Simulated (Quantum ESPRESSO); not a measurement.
**Run report: TaN, single-point calculation (part 1 of 3)**

- system: TaN (P6₃mc, 4 atoms in the cell)
- method: Kohn-Sham DFT of a periodic cell, PBE, DFT+U, GBRV 1.5 PBE, spin-polarised (Quantum ESPRESSO 7.5)

The structure derives from an entry of the Crystallography Open Database.

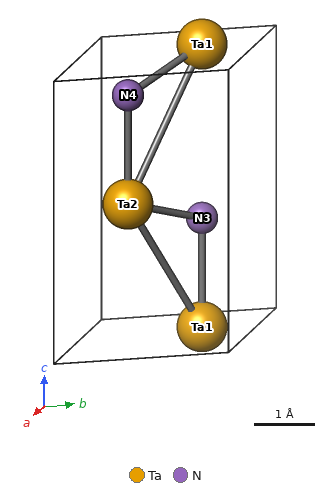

The structure (ball-and-stick view of the cell of the calculation, seen slightly off an axis; atoms are numbered from 1 in the order of the input).

### Input file
```
&CONTROL
  calculation = 'scf'
  prefix = 'pwscf'
  outdir = './tmp'
  pseudo_dir = './pseudo'
  tprnfor = .true.
  disk_io = 'nowf'
/
&SYSTEM
  ibrav = 0
  nat = 4
  ntyp = 3
  ecutwfc = 45
  ecutrho = 360
  nbnd = 29
  occupations = 'smearing'
  smearing = 'gaussian'
  degauss = 0.00367493
  nspin = 2
  starting_magnetization(1) = 0.1538
  starting_magnetization(2) = -0.1538
  starting_magnetization(3) = 0
  tot_magnetization = 0
  nosym = .true.
  starting_ns_eigenvalue(1,1,1) = 0
  starting_ns_eigenvalue(2,1,1) = 0
  starting_ns_eigenvalue(3,1,1) = 0
  starting_ns_eigenvalue(4,1,1) = 1
  starting_ns_eigenvalue(5,1,1) = 1
  starting_ns_eigenvalue(1,2,1) = 0
  starting_ns_eigenvalue(2,2,1) = 0
  starting_ns_eigenvalue(3,2,1) = 0
  starting_ns_eigenvalue(4,2,1) = 0
  starting_ns_eigenvalue(5,2,1) = 0
  starting_ns_eigenvalue(1,1,2) = 0
  starting_ns_eigenvalue(2,1,2) = 0
  starting_ns_eigenvalue(3,1,2) = 0
  starting_ns_eigenvalue(4,1,2) = 0
  starting_ns_eigenvalue(5,1,2) = 0
  starting_ns_eigenvalue(1,2,2) = 0
  starting_ns_eigenvalue(2,2,2) = 0
  starting_ns_eigenvalue(3,2,2) = 0
  starting_ns_eigenvalue(4,2,2) = 1
  starting_ns_eigenvalue(5,2,2) = 1
/
&ELECTRONS
  conv_thr = 1.6d-07
  electron_maxstep = 120
  mixing_beta = 0.3
  mixing_ndim = 12
  startingwfc = 'random'
/
ATOMIC_SPECIES
Ta1  180.9479 ta_pbe_v1.uspp.F.UPF
Ta2  180.9479 ta_pbe_v1.uspp.F.UPF
N     14.0070 n_pbe_v1.2.uspp.F.UPF
CELL_PARAMETERS angstrom
   3.0500020400    0.0000000000    0.0000000000
  -1.5250010200    2.6413792500    0.0000000000
   0.0000000000    0.0000000000    4.9400015300
ATOMIC_POSITIONS crystal
Ta1    0.3333333333    0.6666666667    0.0000000000
Ta2    0.6666666667    0.3333333333    0.5000000000
N      0.3333333333    0.6666666667    0.3850000000
N      0.6666666667    0.3333333333    0.8850000000
K_POINTS automatic
4 4 2 0 0 0
HUBBARD {atomic}
U Ta1-5d 4.0
U Ta2-5d 4.0
```

Run on 1 thread of Arm Neoverse V2, 24 GiB of memory available, shared host.

Command:
```bash
OMP_NUM_THREADS=1 pw.x -in pw.in > pw.out
```

### The program's output
```
This program is part of the open-source Quantum ESPRESSO suite
     for quantum simulation of materials; please cite
         "P. Giannozzi et al., J. Phys.:Condens. Matter 21 395502 (2009);
         "P. Giannozzi et al., J. Phys.:Condens. Matter 29 465901 (2017);
         "P. Giannozzi et al., J. Chem. Phys. 152 154105 (2020);
          URL
     in publications or presentations arising from this work. More details at

     G-vector sticks info
     --------------------
     sticks:   dense  smooth     PW     G-vecs:    dense   smooth      PW
     Sum         823     421    139                30879    11019    2189

     Using Slab Decomposition

     bravais-lattice index     =            0
     lattice parameter (alat)  =       5.7637  a.u.
     unit-cell volume          =     268.5682 (a.u.)^3
     number of atoms/cell      =            4
     number of atomic types    =            3
     number of electrons       =        36.00 (up:  18.00, down:  18.00)
     number of Kohn-Sham states=           29
     kinetic-energy cutoff     =      45.0000  Ry
     charge density cutoff     =     360.0000  Ry
     scf convergence threshold =      1.6E-07
     mixing beta               =       0.3000
     number of iterations used =           12  plain     mixing
     Exchange-correlation= SLA  PW   PBE  PBE
                           (   1   4   3   4   0   0   0)
     Hubbard projectors: atomic
     Hubbard parameters of DFT+U (Dudarev formulation) in eV:
     U(Ta1-5d) =  4.0000
     U(Ta2-5d) =  4.0000

     Internal variables: lda_plus_u =T, lda_plus_u_kind = 0

     Internal variables: orbital_resolved =F, hub_pot_fix =F, apply_U = F

     celldm(1)=   5.763669  celldm(2)=   0.000000  celldm(3)=   0.000000
     celldm(4)=   0.000000  celldm(5)=   0.000000  celldm(6)=   0.000000

     crystal axes: (cart. coord. in units of alat)
               a(1) = (   1.000000   0.000000   0.000000 )
               a(2) = (  -0.500000   0.866025   0.000000 )
               a(3) = (   0.000000   0.000000   1.619672 )

     reciprocal axes: (cart. coord. in units 2 pi/alat)
               b(1) = (  1.000000  0.577350 -0.000000 )
               b(2) = (  0.000000  1.154701  0.000000 )
               b(3) = (  0.000000 -0.000000  0.617409 )

     PseudoPot. # 1 for Ta read from file:
     ta_pbe_v1.uspp.F.UPF
     Pseudo is Ultrasoft + core correction, Zval = 13.0
     Generated by new atomic code, or converted to UPF format
     Using radial grid of  921 points,  7 beta functions with:
                l(1) =   0
                l(2) =   0
                l(3) =   1
                l(4) =   1
                l(5) =   2
                l(6) =   2
                l(7) =   3
     Q(r) pseudized with  6 coefficients,  rinner =    1.300   1.300   1.300
                                                       1.300   1.300   1.300
                                                       1.300

     PseudoPot. # 2 for Ta read from file:
     ta_pbe_v1.uspp.F.UPF
     Pseudo is Ultrasoft + core correction, Zval = 13.0
     Generated by new atomic code, or converted to UPF format
     Using radial grid of  921 points,  7 beta functions with:
                l(1) =   0
                l(2) =   0
                l(3) =   1
                l(4) =   1
                l(5) =   2
                l(6) =   2
                l(7) =   3
     Q(r) pseudized with  6 coefficients,  rinner =    1.300   1.300   1.300
                                                       1.300   1.300   1.300
                                                       1.300

     PseudoPot. # 3 for N  read from file:
     n_pbe_v1.2.uspp.F.UPF
     Pseudo is Ultrasoft + core correction, Zval =  5.0
     Generated by new atomic code, or converted to UPF format
     Using radial grid of  729 points,  4 beta functions with:
                l(1) =   0
                l(2) =   0
                l(3) =   1
                l(4) =   1
     Q(r) pseudized with  8 coefficients,  rinner =    0.900   0.900   0.900

     atomic species   valence    mass     pseudopotential
     Ta1              13.00   180.94790     Ta( 1.00)
     Ta2              13.00   180.94790     Ta( 1.00)
     N                 5.00    14.00700     N ( 1.00)

     Starting magnetic structure
     atomic species   magnetization
     Ta1             0.154
     Ta2            -0.154
     N               0.000

     No symmetry found

   Cartesian axes

     site n.     atom                  positions (alat units)
         1        Ta1    tau(   1) = (  -0.0000000   0.5773503   0.0000000  )
         2        Ta2    tau(   2) = (   0.5000000   0.2886751   0.8098358  )
         3        N      tau(   3) = (  -0.0000000   0.5773503   0.6235735  )
         4        N      tau(   4) = (   0.5000000   0.2886751   1.4334093  )

     number of k points=    20  Gaussian smearing, width (Ry)=  0.0037
                       cart. coord. in units 2pi/alat
        k(    1) = (   0.0000000   0.0000000   0.0000000), wk =   0.0312500
        k(    2) = (   0.0000000   0.0000000  -0.3087046), wk =   0.0312500
        k(    3) = (   0.0000000   0.2886751   0.0000000), wk =   0.0625000
        k(    4) = (   0.0000000   0.2886751  -0.3087046), wk =   0.0625000
        k(    5) = (   0.0000000  -0.5773503   0.0000000), wk =   0.0312500
        k(    6) = (   0.0000000  -0.5773503  -0.3087046), wk =   0.0312500
        k(    7) = (   0.2500000   0.1443376   0.0000000), wk =   0.0625000
        k(    8) = (   0.2500000   0.1443376  -0.3087046), wk =   0.0625000
        k(    9) = (   0.2500000   0.4330127   0.0000000), wk =   0.0625000
        k(   10) = (   0.2500000   0.4330127  -0.3087046), wk =   0.0625000
        k(   11) = (   0.2500000  -0.4330127   0.0000000), wk =   0.0625000
        k(   12) = (   0.2500000  -0.4330127  -0.3087046), wk =   0.0625000
        k(   13) = (   0.2500000  -0.1443376   0.0000000), wk =   0.0625000
        k(   14) = (   0.2500000  -0.1443376  -0.3087046), wk =   0.0625000
        k(   15) = (  -0.5000000  -0.2886751   0.0000000), wk =   0.0312500
        k(   16) = (  -0.5000000  -0.2886751  -0.3087046), wk =   0.0312500
        k(   17) = (  -0.5000000   0.0000000   0.0000000), wk =   0.0625000
        k(   18) = (  -0.5000000   0.0000000  -0.3087046), wk =   0.0625000
        k(   19) = (  -0.5000000  -0.8660254   0.0000000), wk =   0.0312500
        k(   20) = (  -0.5000000  -0.8660254  -0.3087046), wk =   0.0312500

     Dense  grid:    30879 G-vectors     FFT dimensions: (  36,  36,  60)

     Smooth grid:    11019 G-vectors     FFT dimensions: (  25,  25,  40)

     Generating pointlists ...
     new r_m :   0.2502 (alat units)  1.4423 (a.u.) for type    1
     new r_m :   0.2502 (alat units)  1.4423 (a.u.) for type    2
     new r_m :   0.2502 (alat units)  1.4423 (a.u.) for type    3

     Initial potential from superposition of free atoms

     starting charge      35.9978, renormalised to      36.0000

     negative rho (up, down):  9.249E-02 9.249E-02

     STARTING HUBBARD OCCUPATIONS:

     =================== HUBBARD OCCUPATIONS ===================
     ------------------------ ATOM    1 ------------------------
     Tr[ns(  1)] (up, down, total) =   3.00000  0.00000  3.00000
     Atomic magnetic moment for atom   1 =   3.00000
     SPIN  1
     eigenvalues:
       0.600  0.600  0.600  0.600  0.600
     eigenvectors (columns):
       1.000  0.000  0.000  0.000  0.000
       0.000  1.000  0.000  0.000  0.000
       0.000  0.000  1.000  0.000  0.000
       0.000  0.000  0.000  1.000  0.000
       0.000  0.000  0.000  0.000  1.000
     occupation matrix ns (before diag.):
       0.600  0.000  0.000  0.000  0.000
       0.000  0.600  0.000  0.000  0.000
       0.000  0.000  0.600  0.000  0.000
       0.000  0.000  0.000  0.600  0.000
       0.000  0.000  0.000  0.000  0.600
     SPIN  2
     eigenvalues:
       0.000  0.000  0.000  0.000  0.000
     eigenvectors (columns):
       1.000  0.000  0.000  0.000  0.000
       0.000  1.000  0.000  0.000  0.000
       0.000  0.000  1.000  0.000  0.000
       0.000  0.000  0.000  1.000  0.000
       0.000  0.000  0.000  0.000  1.000
     occupation matrix ns (before diag.):
       0.000  0.000  0.000  0.000  0.000
       0.000  0.000  0.000  0.000  0.000
       0.000  0.000  0.000  0.000  0.000
       0.000  0.000  0.000  0.000  0.000
       0.000  0.000  0.000  0.000  0.000
     ------------------------ ATOM    2 ------------------------
     Tr[ns(  2)] (up, down, total) =   0.00000  3.00000  3.00000
     Atomic magnetic moment for atom   2 =  -3.00000
     SPIN  1
     eigenvalues:
       0.000  0.000  0.000  0.000  0.000
     eigenvectors (columns):
       1.000  0.000  0.000  0.000  0.000
       0.000  1.000  0.000  0.000  0.000
       0.000  0.000  1.000  0.000  0.000
       0.000  0.000  0.000  1.000  0.000
       0.000  0.000  0.000  0.000  1.000
     occupation matrix ns (before diag.):
       0.000  0.000  0.000  0.000  0.000
       0.000  0.000  0.000  0.000  0.000
       0.000  0.000  0.000  0.000  0.000
       0.000  0.000  0.000  0.000  0.000
       0.000  0.000  0.000  0.000  0.000
     SPIN  2
     eigenvalues:
       0.600  0.600  0.600  0.600  0.600
     eigenvectors (columns):
       1.000  0.000  0.000  0.000  0.000
       0.000  1.000  0.000  0.000  0.000
       0.000  0.000  1.000  0.000  0.000
       0.000  0.000  0.000  1.000  0.000
       0.000  0.000  0.000  0.000  1.000
     occupation matrix ns (before diag.):
       0.600  0.000  0.000  0.000  0.000
       0.000  0.600  0.000  0.000  0.000
       0.000  0.000  0.600  0.000  0.000
       0.000  0.000  0.000  0.600  0.000
       0.000  0.000  0.000  0.000  0.600

     Number of occupied Hubbard levels =    6.0000

     Atomic wfc used for Hubbard projectors are NOT orthogonalized

     Starting wfcs are random

     Self-consistent Calculation

     iteration #  1     ecut=    45.00 Ry     beta= 0.30
     Davidson diagonalization with overlap
     ethr =  1.00E-02,  avg # of iterations =  8.4

     =================== HUBBARD OCCUPATIONS ===================
     ------------------------ ATOM    1 ------------------------
     Tr[ns(  1)] (up, down, total) =   3.25945  2.24241  5.50186
     Atomic magnetic moment for atom   1 =   1.01704
     SPIN  1
     eigenvalues:
       0.593  0.593  0.675  0.699  0.699
     eigenvectors (columns):
       0.000  0.000  1.000  0.002  0.000
      -0.404 -0.812  0.001 -0.135 -0.398
       0.812 -0.404  0.001 -0.398  0.135
       0.377 -0.187 -0.002  0.859 -0.292
      -0.187 -0.376 -0.001  0.293  0.859
     occupation matrix ns (before diag.):
       0.675  0.000 -0.000  0.000  0.000
       0.000  0.612 -0.000  0.000 -0.040
      -0.000 -0.000  0.612 -0.040 -0.000
       0.000  0.000 -0.040  0.680  0.000
       0.000 -0.040 -0.000  0.000  0.680
     SPIN  2
     eigenvalues:
       0.379  0.379  0.474  0.474  0.537
     eigenvectors (columns):
      -0.000  0.000 -0.000  0.000 -1.000
       0.238 -0.701  0.056 -0.670 -0.000
       0.701  0.238 -0.670 -0.056  0.000
       0.636  0.216  0.738  0.062  0.000
       0.216 -0.636 -0.062  0.738 -0.000
     occupation matrix ns (before diag.):
       0.537  0.000 -0.000 -0.000  0.000
       0.000  0.422 -0.000  0.000 -0.047
      -0.000 -0.000  0.422 -0.047 -0.000
      -0.000  0.000 -0.047  0.431 -0.000
       0.000 -0.047 -0.000 -0.000  0.431
     ------------------------ ATOM    2 ------------------------
     Tr[ns(  2)] (up, down, total) =   2.24253  3.25945  5.50199
     Atomic magnetic moment for atom   2 =  -1.01692
     SPIN  1
     eigenvalues:
       0.379  0.379  0.474  0.474  0.537
     eigenvectors (columns):
       0.000  0.000 -0.000 -0.001  1.000
       0.694  0.258  0.076  0.668  0.000
      -0.258  0.694  0.668 -0.076 -0.000
       0.234 -0.630  0.736 -0.084  0.000
      -0.630 -0.234  0.084  0.735  0.001
     occupation matrix ns (before diag.):
       0.537  0.000 -0.000  0.000  0.000
       0.000  0.422  0.000 -0.000  0.047
      -0.000  0.000  0.422  0.047  0.000
       0.000 -0.000  0.047  0.431  0.000
       0.000  0.047  0.000  0.000  0.431
     SPIN  2
     eigenvalues:
       0.593  0.593  0.675  0.699  0.699
     eigenvectors (columns):
       0.000  0.000 -1.000  0.001  0.001
       0.901 -0.110  0.001  0.184  0.378
      -0.110 -0.901 -0.000 -0.378  0.185
       0.050  0.417 -0.000 -0.815  0.399
      -0.417  0.051  0.002  0.399  0.815
     occupation matrix ns (before diag.):
       0.675  0.000  0.000 -0.000  0.000
       0.000  0.612  0.000  0.000  0.040
       0.000  0.000  0.612  0.040  0.000
      -0.000  0.000  0.040  0.680  0.000
       0.000  0.040  0.000  0.000  0.680

     Number of occupied Hubbard levels =   11.0038

     WARNING!!! Modifying starting ns matrices according to input values
```

Run time: the PBE+U single point behind this (4 atoms in its input) needed 47 s on one thread of Arm Neoverse V2. The machine was shared with other jobs.
